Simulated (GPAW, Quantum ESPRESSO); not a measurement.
# Core-hole calculation of the O K edge in Ca3GeO (Pm-3m), part 4 of 4

Aim: the O K edge of Ca3GeO (Pm-3m) by two routes, a Lanczos recursion (XSpectra) and a sum over empty bands (GPAW), to see which features are robust.

Quantum ESPRESSO 7.5 and GPAW 26.7.0; core-hole supercells, plane-wave PAW LDA.

So far. Step 10 (Ground state of the crystal (GPAW)): The mesh shows no gap, so the system is treated as a metal and the core electron is put at the Fermi level (neutral cell). Step 11 (Spectrum without a core hole, O atom 5 (GPAW)): Main maxima below 24 eV (height): 1.8 eV (1.56), 5.5 eV (3.00), 8.0 eV (1.63) and 14.9 eV (0.94). 

## 13. Spectrum with XCH, O atom 5 (GPAW)

Level of this step: X-ray absorption from dipole matrix elements to empty bands, plane-wave PAW LDA (GPAW).

The holes are 6.7 Å apart. The excited electron is kept in the cell, where it fills the lowest empty states and screens the hole. After the field has converged, empty bands are computed with the density fixed and the dipole matrix elements are summed.

Input file xas.py:

```python
import numpy as np
from ase import Atoms
from ase.parallel import parprint, paropen
from gpaw import GPAW, PW, FermiDirac, Mixer, MixerDif, setup_paths
from gpaw.test import gen
setup_paths.insert(0, '.')
gen('O', name='fch1s', xcname='LDA', corehole=(1, 0, 1), write_xml=True)
from gpaw.mpi import world
world.barrier()

atoms = Atoms('Ge2Ca6O2',
    cell=[[4.728, 0, 4.728],
     [0, 4.728, 4.728],
     [-4.728, 0, 4.728]],
    scaled_positions=[[0, 0, 0],
     [0.5, 0, 0.5],
     [0.5, 0, 0],
     [0, 0, 0.5],
     [0, 0.5, 0],
     [0.5, 0.5, 0.5],
     [0, 0.5, 0.5],
     [0.5, 0.5, 0],
     [0.25, 0.5, 0.75],
     [0.75, 0.5, 0.25]],
    pbc=True)
atoms.calc = calc = GPAW(legacy_gpaw=True, mode=PW(500, force_complex_dtype=True), xc='LDA', setups={8: 'fch1s'},
    kpts={'size': (5, 5, 5), 'gamma': True}, occupations=FermiDirac(0.1),
    charge=-1, mixer=Mixer(0.1, 5, 50), maxiter=150,
    convergence={'density': 0.0001, 'eigenstates': 1e-6}, txt='scf.txt')
energy = atoms.get_potential_energy() + calc.get_reference_energy()
ef = calc.get_fermi_level()
out = dict(energy=energy, fermi=ef, forces=atoms.get_forces().tolist())
parprint(f'all-electron energy {energy:.4f} eV, Fermi level {ef:.4f} eV')
ev = np.array([[calc.get_eigenvalues(k, s) for k in range(len(calc.get_ibz_k_points()))] for s in range(calc.get_number_of_spins())])
out['homo'], out['lumo'], out['counts'] = ev[ev < ef].max(), ev[ev > ef].min(), sorted(set((ev < ef).sum((0, 2)).tolist()))
out['filled'] = (ev[:, 0] < ef).sum(1).tolist()

from ase.units import Ha
from gpaw.xas import dipole_matrix_elements
nb = int(calc.get_number_of_electrons() / 2) + 128
top, nb = nb, nb + 8 + nb // 12
nscf = calc.fixed_density(kpts={'size': (7, 7, 7), 'gamma': True}, nbands=nb,
    convergence={'bands': top, 'eigenstates': 5e-3}, maxiter=60, txt='nscf.txt')
cell = atoms.cell.array
ops = [cell.T @ U.T @ np.linalg.inv(cell.T) for U in nscf.wfs.kd.symmetry.op_scc]
E = np.arange(-6, 34, 0.1)
fwhm = np.interp(E, [4, 25], [0.9, 3.5])
Y, X, zero, highest = 0, 0, 1e9, 1e9
for spin in range(nscf.get_number_of_spins()):
    wfs = nscf.wfs
    mine = wfs.bd.get_slice()  # this rank's bands
    A = dipole_matrix_elements(wfs.setups[8])
    eps = np.zeros((wfs.kd.nibzkpts, nb))
    d = np.zeros((3, A.shape[1], wfs.kd.nibzkpts, nb), complex)
    for kpt in wfs.kpt_u:
        if kpt.s == spin and 8 in kpt.P_ani:
            eps[kpt.k, mine] = kpt.eps_n * Ha
            d[:, :, kpt.k, mine] = (kpt.weight * wfs.nspins / 2) ** 0.5 * np.inner(A, kpt.P_ani[8])
    world.sum(eps)
    world.sum(d)
    T = np.einsum('amkn,bmkn->abkn', d, d.conj()).real
    T = sum(np.einsum('ai,ijkn,bj->abkn', R, T, R) for R in ops) / len(ops)
    empty = eps > ef
    zero, highest = min(zero, eps[empty].min()), min(highest, eps[:, top - 1].min())
    lines = [(eps, T, empty)] if spin == 0 else lines + [(eps, T, empty)]
for eps, T, empty in lines:
    f = np.einsum('aakn->akn', T).reshape(3, -1)
    x = eps.ravel() - zero
    w = np.interp(x, E, fwhm) / 2.35482
    g = np.exp(-0.5 * ((E[:, None] - x) / w) ** 2) / (w * (2 * np.pi) ** 0.5)
    Y = Y + (f * empty.ravel()) @ g.T
    X = X + (f * ~empty.ravel()) @ g.T
out.update(E=E.round(2).tolist(), xas=Y.tolist(), xes=X.tolist(), zero=zero, valid=highest - zero, nk=len(eps), nb=nb)
for i in range(0, len(E), 10):
    parprint(f'{E[i]:7.2f}', *(f'{v:10.3e}' for v in Y[:, i]))
import json
with paropen('out.json', 'w') as f:
    json.dump(out, f)
```

Run with:

```console
> OMP_NUM_THREADS=1 mpirun -n 4 gpaw python xas.py
```

Numbers of over 12 decimals in the logs are rounded to 6 here.

The program printed:

```text
Input parameters:
  charge: -1
  convergence: {density: 0.0001,
                eigenstates: 1e-06}
  kpts: {gamma: True,
         size: (5, 5, 5)}
  maxiter: 150
  mixer: {backend: pulay,
          beta: 0.1,
          method: separate,
          nmaxold: 5,
          weight: 50}
  mode: {ecut: 500.0,
         force_complex_dtype: True,
         name: pw}
  occupations: {fixmagmom: False,
                name: fermi-dirac,
                width: 0.1}
  setups: {8: fch1s}

Initialize ...

[... PAW data sets ...]

Reference energy: -228339.261966  # eV

Spin-paired calculation

[... convergence settings ...]
Symmetries present (total): 24
  [... symmetry matrices ...]

125 k-points: 5 x 5 x 5 Monkhorst-Pack grid
10 k-points in the irreducible part of the Brillouin zone
       k-points in crystal coordinates                weights
   0:     0.00000000    0.00000000    0.00000000          1/125
   1:     0.20000000    0.20000000    0.00000000          8/125
   2:     0.20000000    0.20000000    0.20000000          6/125
   3:     0.40000000    0.20000000    0.00000000         12/125
   4:     0.40000000    0.20000000    0.40000000         24/125
   5:     0.40000000    0.40000000   -0.40000000         12/125
   6:     0.40000000    0.40000000   -0.20000000         24/125
   7:     0.40000000    0.40000000    0.00000000          8/125
   8:     0.40000000    0.40000000    0.20000000         24/125
   9:     0.40000000    0.40000000    0.40000000          6/125

Wave functions: Plane wave expansion
  Cutoff energy: 500.000 eV
  Number of coefficients (min, max): 5329, 5392
  Pulay-stress correction: 0.000000 eV/Ang^3 (de/decut=0.000000)
  Using FFTW library
  Wavefunction extrapolation:
    Improved wavefunction reuse through dual PAW basis

Occupation numbers: Fermi-Dirac:
  width: 0.1000  # eV

Eigensolver
   Davidson(niter=2)

Densities:
  Coarse grid: 35*35*35 grid
  Fine grid: 70*70*70 grid
  Total Charge: 0.000000

Density mixing:
  Method: separate
  Backend: pulay
  Linear mixing parameter: 0.1
  old densities: 5
  Width of damping distribution: 1.1
  Damping of long wavelength oscillations: 50

[... Hamiltonian set-up ...]
Number of atoms: 10
Number of atomic orbitals: 46
Number of bands in calculation: 46
Number of valence electrons: 81
Bands to converge: occupied

... initialized

Initializing position-dependent things.

Density initialized from atomic densities
Creating initial wave functions:
  46 bands from LCAO basis set

         O    Ca    O

         Ca         Ca
             Ge

              Ca
       Ca         Ca

             Ge

Atomic positions and initial magnetic moments

Positions:
   0 Ge     0.000000    0.000000    0.000000    ( 0.0000,  0.0000,  0.0000)
   1 Ge     0.000000    0.000000    4.728000    ( 0.0000,  0.0000,  0.0000)
   2 Ca     2.364000    0.000000    2.364000    ( 0.0000,  0.0000,  0.0000)
   3 Ca    -2.364000    0.000000    2.364000    ( 0.0000,  0.0000,  0.0000)
   4 Ca     0.000000    2.364000    2.364000    ( 0.0000,  0.0000,  0.0000)
   5 Ca     0.000000    2.364000    7.092000    ( 0.0000,  0.0000,  0.0000)
   6 Ca    -2.364000    2.364000    4.728000    ( 0.0000,  0.0000,  0.0000)
   7 Ca     2.364000    2.364000    4.728000    ( 0.0000,  0.0000,  0.0000)
   8 O     -2.364000    2.364000    7.092000    ( 0.0000,  0.0000,  0.0000)
   9 O      2.364000    2.364000    7.092000    ( 0.0000,  0.0000,  0.0000)

Unit cell:
           periodic     x           y           z      points  spacing
  1. axis:    yes    4.728000    0.000000    4.728000    35     0.1560
  2. axis:    yes    0.000000    4.728000    4.728000    35     0.1351
  3. axis:    yes   -4.728000    0.000000    4.728000    35     0.1560

  Lengths:   6.686402   6.686402   6.686402
  Angles:   60.000000  90.000000  60.000000

Effective grid spacing dv^(1/3) = 0.1702

iter:   1   -73.500558
iter:   2   -71.195215   -0.36  -1.13
iter:   3   -67.723269   -0.60  -1.23
iter:   4   -67.513229   -1.21  -1.41
iter:   5   -67.443630   -1.86  -1.51
iter:   6   -67.429387   -1.81  -1.83
iter:   7   -67.396073   -2.18  -2.26
iter:   8   -67.403918c  -2.43  -2.44
iter:   9   -67.415703c  -2.57  -2.65
iter:  10   -67.417796c  -2.88  -2.78
iter:  11   -67.422577c  -2.97  -3.09
iter:  12   -67.424686c  -3.41  -3.06
iter:  13   -67.426842c  -3.29  -3.03
iter:  14   -67.427823c  -3.64  -2.96
[...]
iter:  22   -67.446003c  -4.18  -3.41
iter:  23   -67.446034c  -4.47  -3.88
iter:  24   -67.446103c  -4.91  -3.75
iter:  25   -67.446130c  -5.08  -4.14c
iter:  26   -67.446143c  -5.32  -4.21c
iter:  27   -67.446156c  -5.29  -4.59c
iter:  28   -67.446168c  -5.23  -4.63c
iter:  29   -67.446181c  -5.34  -4.71c
iter:  30   -67.446186c  -5.66  -4.99c
iter:  31   -67.446189c  -5.72  -5.13c
iter:  32   -67.446193c  -5.55  -5.23c
iter:  33   -67.446196c  -5.78  -5.38c
iter:  34   -67.446198c  -5.85  -5.38c
iter:  35   -67.446200c  -5.67  -5.31c
iter:  36   -67.446201c  -5.98  -5.26c
iter:  37   -67.446202c  -6.07c -5.17c

Converged after 37 iterations.

Dipole moment: (-0.571071, -0.000000, 0.000000) |e|*Ang

Energy contributions relative to reference atoms: (reference = -228339.261966)

Kinetic:        +46.551403
Potential:      -29.831441
External:        +0.000000
XC:             -80.315964
Entropy (-ST):   -0.140998
Local:           -3.779702
SIC:             +0.000000
--------------------------
Free energy:    -67.516701
Extrapolated:   -67.446202

Showing only first 2 kpts
 Kpt  Band  Eigenvalues  Occupancy
  0    38      6.23203    1.99896
  0    39      6.23204    1.99896
  0    40      6.28181    1.99829
  0    41      6.28198    1.99828

  1    38      5.47814    2.00000
  1    39      5.47821    2.00000
  1    40      6.79299    1.75070
[...]
Fermi level: 6.98791

No gap
No difference between direct/indirect transitions

Forces in eV/Ang:
  0 Ge    0.00000    0.00000   -0.00000
  1 Ge    0.00000    0.00000    0.00000
  2 Ca   -0.00000   -0.91419   -0.00000
  3 Ca    0.00000    0.91419    0.00000
  4 Ca   -0.91419    0.00000   -0.00000
  5 Ca    0.91419   -0.00000    0.00000
  6 Ca    0.00000   -0.00000   -0.91419
  7 Ca    0.00000   -0.00000    0.91419
  8 O     0.00000    0.00000    0.00000
  9 O    -0.00000   -0.00000    0.00000
Scalar-relativistic atomic LDA calculation for O (Oxygen, Z=8)
Core hole in 1s state (1s occupation: 1.0)
300 radial gridpoints.
|------------------------------------------------|
|------------------------------------------------|
[... the atom generator's iteration count ...]

Energy contributions:
-------------------------
Kinetic:      +54.046737
XC:            -5.876031
Potential:   -102.458324
-------------------------
Total:        -54.287618

state      eigenvalue         ekin         rmax
-----------------------------------------------
1s^1.0 :   -21.731873    30.611423        0.127
2s^2.0 :    -1.594915     4.066245        0.801
2p^4.0 :    -1.067100     3.825706        0.682
-----------------------------------------------
(units: Bohr and Hartree)

Generating PAW setup
Kinetic energy of the core from tauc = 30.636371
Cutoffs:
rc(s)=1.300
rc(p)=1.130
rc(d)=1.170
rc(vbar)=1.300
rc(comp)=1.260
rc(nct)=1.300

Kinetic energy of the core states: 30.611423
Charge: 1.0
Core electrons: 1.0
Valence electrons: 6.0
Pseudo-core charge: 0.000198
Shape function alpha=6.299
Pseudo-electron charge 5.280306
state    eigenvalue         norm
--------------------------------
2s(2) :    -1.594915     1.065643
*s    :    -0.594915
2p(4) :    -1.067100     0.787205
*p    :    -0.067100
*d    :     0.000000
--------------------------------

Diagonalizing with gridspacing h=0.050

state   all-electron     PAW
-------------------------------
2s:      -1.594915    -1.596334
2p:      -1.067100    -1.073375
*d:                   -0.060686
*f:                   -0.013559
-------------------------------
all-electron energy -228406.7082 eV, Fermi level 6.9879 eV
[...]
31.00  4.711e-05  4.711e-05  4.711e-05
  32.00  4.423e-05  4.423e-05  4.423e-05
  33.00  3.818e-05  3.818e-05  3.818e-05
```

The O K spectrum, O atom 5, excited-electron core hole (neutral cell) (energy from the lowest empty level; intensity scaled to a mean of 1 over the first 20 eV):

```
E (eV)  intensity
  -2.0       0.00
  -0.5       0.10
   1.0       1.90
   2.5       0.83
   4.0       2.90
   5.5       0.93
   7.0       1.18
   8.5       0.27
  10.0       0.46
  11.5       0.65
  13.0       0.90
  14.5       0.98
  16.0       0.78
  17.5       0.71
  19.0       0.81
  20.5       1.05
  22.0       1.07
  23.5       1.01
  25.0       0.90
  26.5       0.85
```

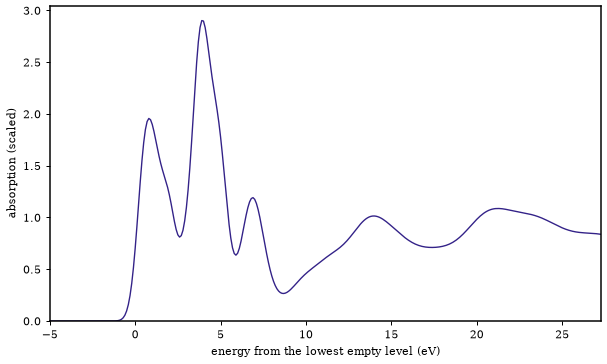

The O K edge, O atom 5, excited-electron core hole (neutral cell): main maxima at 0.8, 3.9 and 6.9 eV.

Main maxima below 24 eV (height): 0.8 eV (1.96), 3.9 eV (2.90), 6.9 eV (1.19), 14.0 eV (1.01) and 21.2 eV (1.09). 

The total-energy difference is 535.37 eV. With the free-atom term of -8.83 eV for this edge, the photon energy is 526.54 eV.

## 14. The two programs side by side

The line shapes differ (Lorentzian half width 0.4 eV up to 4 eV, rising linearly to 1.75 eV at 25 eV (not a setting of the program: the run's 0.4 eV curve was folded afterwards with a further Lorentzian above 4 eV), against Gaussian full width 0.9 eV up to 4 eV, rising linearly to 3.5 eV at 25 eV), so both get a further Gaussian of 1.5 eV full width before they are compared; the Lorentzian tails remain.

```
E (eV)  XSpectra  GPAW
 -2.00      0.12  0.00
 -1.25      0.23  0.06
 -0.50      0.55  0.39
  0.25      1.10  1.09
  1.00      1.44  1.54
  1.75      1.39  1.37
  2.50      1.36  1.24
  3.25      1.71  1.74
  4.00      2.09  2.27
  4.75      1.88  1.95
  5.50      1.34  1.25
  6.25      1.04  0.96
  7.00      0.94  0.92
  7.75      0.74  0.66
  8.50      0.56  0.40
  9.25      0.51  0.36
 10.00      0.55  0.45
 10.75      0.62  0.56
 11.50      0.69  0.65
 12.25      0.75  0.76
 13.00      0.83  0.88
 13.75      0.87  0.96
 14.50      0.87  0.96
 15.25      0.83  0.88
 16.00      0.78  0.79
 16.75      0.75  0.74
 17.50      0.74  0.72
 18.25      0.75  0.75
 19.00      0.78  0.83
 19.75      0.83  0.93
 20.50      0.87  1.03
 21.25      0.88  1.07
 22.00      0.86  1.06
 22.75      0.84  1.04
 23.50      0.82  1.01
 24.25      0.78  0.96
 25.00      0.74  0.91
 25.75      0.71  0.87
 26.50      0.70  0.85
 27.25      0.69  0.85
```

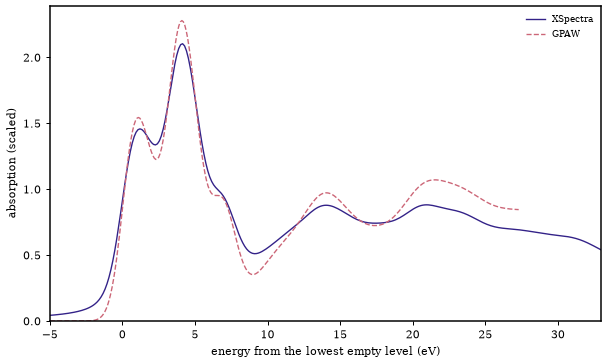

XSpectra and GPAW after a common extra broadening.

```
                                                                          XSpectra        GPAW
                                                k mesh of the spectrum       6×6×6       7×7×7
                                                           cutoff (eV)         680         500
highest intensity below 16 eV after the common broadening, eV (height)  4.2 (2.10)  4.1 (2.28)
                                    zero, corrected photon energy (eV)       526.3       526.5
                                    core time, hole field and spectrum      18 min           -
```

## 15. With and without the hole

XSpectra's curves. Both curves are counted from their own zero, so only the shift of weight within the empty states shows.

```
E (eV)  no hole   XCH
  -2.0     0.05  0.09
  -1.0     0.08  0.19
   0.0     0.18  0.88
   1.0     0.67  1.66
   2.0     1.32  1.33
   3.0     1.12  1.28
   4.0     0.98  2.50
   5.0     2.06  1.90
   6.0     2.49  0.81
   7.0     1.32  1.27
   8.0     1.75  0.54
   9.0     0.80  0.38
  10.0     0.50  0.54
  11.0     0.49  0.62
  12.0     0.56  0.70
  13.0     0.71  0.88
  14.0     0.83  1.05
  15.0     0.96  0.92
  16.0     0.90  0.74
  17.0     0.69  0.69
  18.0     0.59  0.81
  19.0     0.86  0.66
  20.0     0.63  0.98
  21.0     0.80  1.19
  22.0     1.12  0.83
  23.0     0.68  1.13
  24.0     0.82  0.98
  25.0     0.97  0.68
  26.0     0.87  0.72
  27.0     0.68  0.83
  28.0     0.81  0.78
  29.0     0.81  0.67
  30.0     0.65  0.69
  31.0     0.76  0.79
  32.0     0.79  0.72
```

With each curve scaled to its own mean, the area from −2 to 6 eV with the hole is 10.0 against 7.8, and the centre of weight from −1 to 20 eV moves by -0.6 eV: the hole pulls the absorber's empty states down.

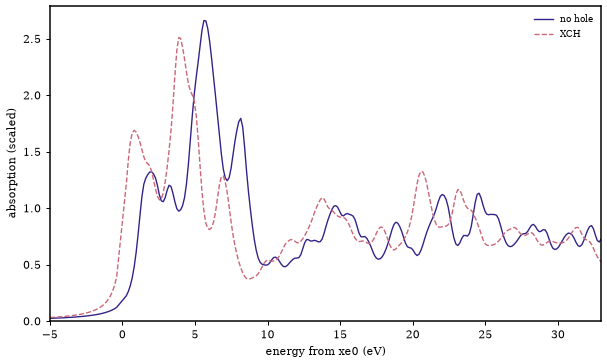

The O K edge with and without the core hole, each from its own zero; the highest intensity below 16 eV lies at 3.9 eV with the hole.

## 16. Summary of results

| Item | Value |
| --- | --- |
| absorber and edge | O K, atom 5 of the ground-state input (counted from 1) |
| surroundings | 6 Ca at 2.36 Å (octahedral, site symmetry m-3m) |
| highest intensity below 16 eV (XSpectra, narrow line) | 3.9 eV above the zero, height 2.51 |
| photon energy of the zero, with the added terms | 526.3 eV (raw 535.2 eV; LDA puts this hole about 4 eV below PBE, itself good to a few eV) |

The two programs agree closely: 9 % r.m.s. remains over the first 14 eV after a relative shift of 0.0 eV, and their photon-energy zeros differ by 0.2 eV. In XSpectra the O K edge of atom 5, with 6 Ca at 2.36 Å (octahedral, site symmetry m-3m), has its highest intensity of the first 16 eV at 3.9 eV above the zero, near 530 eV in photon energy (LDA puts this hole about 4 eV below PBE, itself good to a few eV), 2.5 times the mean level of the first 20 eV (Lorentzian half width 0.4 eV). In XSpectra: With each curve scaled to its own mean, the area from −2 to 6 eV with the hole is 10.0 against 7.8, and the centre of weight from −1 to 20 eV moves by -0.6 eV: the hole pulls the absorber's empty states down. In GPAW: With each curve scaled to its own mean, the area from −2 to 6 eV with the hole is 9.8 against 8.0, and the centre of weight from −1 to 20 eV moves by -0.4 eV: the hole pulls the absorber's empty states down. 3 further runs of this session are left out of this account as redundant. The unit cell's mesh shows no gap over 0.35 eV. That is right for a metallic compound; for a small-gap or correlated insulator it would be the fault of the functional or of the assumed magnetic order, and the hole would be screened too well. Lifetime broadening is put in by hand, and intensities beyond about 20 eV depend on it and on the partial waves. The structure is a published determination, not relaxed.

[Banner, clock and machine lines of the logs are left out without a mark of their own.]

[Logs are printed without paths, hosts, clocks, repeated set-up lines and the standing remarks that a program may print on its own settings, such as how far it seeks lower states.]

[Hosts, paths, dates, database ids (printed as entryN), source tags and the programs' standing remarks are cut or masked in the printed files.]

[Lists of maxima count a maximum above −3 eV only where it reaches 4 % of the highest in the window and stands out from its surroundings by 2 % of it (1.5 % where it reaches 55 %); shoulders and weaker maxima are passed over, and of the rest the first, up to two pre-edge ones and the few strongest are named.]
